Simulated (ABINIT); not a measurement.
# TaSe₂ seen along its three axes

TaSe₂ in the trigonal space group P3̄m1; a = 3.495 Å and c = 6.872 Å. This is the relaxed structure, by PBE in ABINIT.

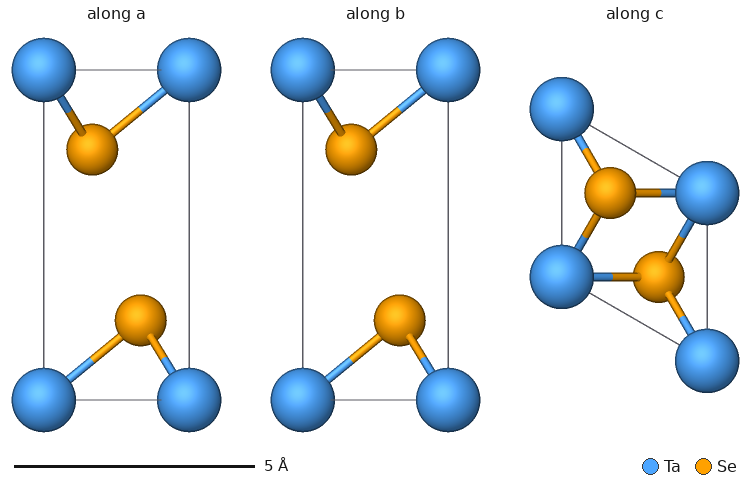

Down c the outline of the cell is a rhombus with angles of 60° and 120°, 3.50 Å on a side. The other two views show the cell's height c = 6.87 Å.

Atoms that lie behind one another merge in such a view: the 10 balls drawn show at 6 places down a, 6 places down b and 6 places down c.

The run (ABINIT, relax cell and atoms, PBE, TaSe2, 3 atoms, k-mesh 9×9×4, cutoff 544.2 eV) took 5.2 min on 4 MPI ranks of Arm Neoverse V1, shared host.
